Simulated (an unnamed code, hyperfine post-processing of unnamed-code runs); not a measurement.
# Reading the 1H spectrum of Na2CuH4C4O10 (Wheatleyite)

Calculated values: DFT, PBEsol+U, plane-wave PAW, default files (PAW set soft_2), collinear spin, scalar-relativistic (unnamed code), contact and point-dipole shifts scaled to 340 K with Θ = 0 K (a pure Curie law); spin-only moments, above the ordering temperature.

```cif
data_structure
_symmetry_space_group_name_H-M 'P 1'
_symmetry_Int_Tables_number 1
_cell_length_a 3.5760
_cell_length_b 7.5333
_cell_length_c 9.4730
_cell_angle_alpha 104.107
_cell_angle_beta 98.100
_cell_angle_gamma 103.685
_cell_volume 235.07
loop_
_atom_site_label
_atom_site_type_symbol
_atom_site_fract_x
_atom_site_fract_y
_atom_site_fract_z
_atom_site_occupancy
Cu1 Cu 0.00000 0.00000 0.00000 1
Na2 Na 0.70287 0.29969 0.57483 1
Na3 Na 0.29713 0.70031 0.42517 1
O4 O 0.30802 0.39403 0.75142 1
O5 O 0.69198 0.60597 0.24858 1
O6 O 0.57038 0.00497 0.35790 1
O7 O 0.42962 0.99503 0.64210 1
O8 O 0.12243 0.34721 0.39609 1
O9 O 0.87757 0.65279 0.60391 1
O10 O 0.67396 0.90490 0.12761 1
O11 O 0.32604 0.09510 0.87239 1
O12 O 0.19149 0.23596 0.16222 1
O13 O 0.80851 0.76404 0.83778 1
C14 C 0.73559 0.02930 0.25569 1
C15 C 0.26441 0.97070 0.74431 1
C16 C 0.04000 0.22172 0.27597 1
C17 C 0.96000 0.77828 0.72403 1
H18 H 0.35235 0.31965 0.82119 1
H19 H 0.64765 0.68035 0.17881 1
H20 H 0.47733 0.52615 0.79793 1
H21 H 0.52267 0.47385 0.20207 1
```

1H MAS at 9.4 T (400.2 MHz), 20 kHz, 340 K; contact and dipolar shift alone, no orbital or quadrupolar part; lines under 1.5 % of the strongest are left out. Lines of the NMR spectrum (strongest = 100):

```csv
position (ppm),intensity
-106.0,3.0
-103.6,4.7
-56.0,35
-53.6,41
-6.0,100
-3.6,85
43.9,20
46.3,24
93.9,8.9
96.3,11
146.3,1.6
```

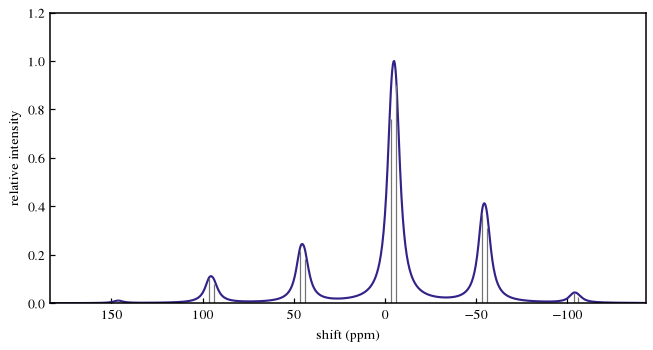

The NMR spectrum, broadened with Lorentzians of width 6.2 ppm; bars mark the lines.

Q: Find the isotropic shifts among the lines and assign them to the H sites.

Sidebands are spaced by 50 ppm (the spinning rate over the resonance of 400.2 MHz). An isotropic line need not be the tallest: it is the area-weighted centre of its own family of sidebands, and the one that stays put when the rate is changed. Isotropic shifts: -4 ppm for atom 18 and the 1 atom equivalent to it (no Cu linked through a nearest anion), reduced anisotropy 105 ppm; -6 ppm for atom 20 and the 1 atom equivalent to it (no Cu linked through a nearest anion), reduced anisotropy 93 ppm. The families' total areas stand as 1:1; where areas are equal the match rests on the calculation.

Run time: 16 s on 4 threads of AMD EPYC 9R45 (Zen 5), shared host (unnamed code, SCF and fields at the nuclei, PBEsol+U, spin-polarised, Na2CuH4C4O10, 21 atoms, k-mesh 7×4×3, cutoff 420 eV).

[Logs are printed without paths, hosts, clocks, repeated set-up lines and the standing remarks that a program may print on its own settings, such as how far it seeks lower states.]

[Hosts, paths, dates, database ids (printed as entryN), source tags and the programs' standing remarks are cut or masked in the printed files.]
